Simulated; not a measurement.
# HfO₂: thermopower of holes and electrons

HfO₂, monoclinic, space group P2₁/c (No. 14), with a = 5.118 Å, b = 5.186 Å, c = 5.284 Å and β = 99.4°. The bands were computed in the unnamed code with PBE and spin–orbit coupling on 8 × 8 × 8 k-points. The curves assume rigid bands and one relaxation time τ for all carriers. The cell is the measured one.

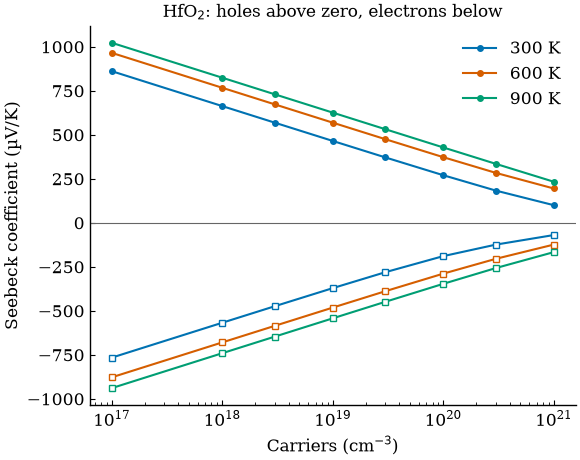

With 10²⁰ carriers per cm³ at 300 K, holes give 271 µV/K and electrons −189 µV/K. The density-of-states masses at 300 K, all valleys counted, are 3.8 m_e for holes and 1.7 m_e for electrons; the heavier side has the larger |S|. Between 10¹⁸ and 10¹⁹ cm⁻³ |S| of holes falls by 198 µV/K, close to (k_B/e) ln 10 = 198 µV/K, the step per tenfold doping when carriers are few enough for Boltzmann statistics. Heating from 300 to 900 K raises |S| at every doping shown. A crystal with so wide a gap can hardly be doped like this; the curves show what its bands alone would give.

Wall times in the study that this comes from, which may hold more runs than are used here (unnamed code, PBE, spin-orbit, HfO2, 12 atoms, k-mesh 6×6×6, cutoff 420 eV), all on 4 threads of Arm Neoverse V2, shared host:

| run | dense mesh | wall time |
| --- | --- | --- |
| SCF | – | 3.5 min |
| SCF, dense-mesh levels and bands, from a saved state | 8×8×8 | 13 min |
| SCF and states at listed k-points, from a saved state | – | 10 min |

Each time is that of one step. Some steps read the files of earlier runs, which need not all be listed here.
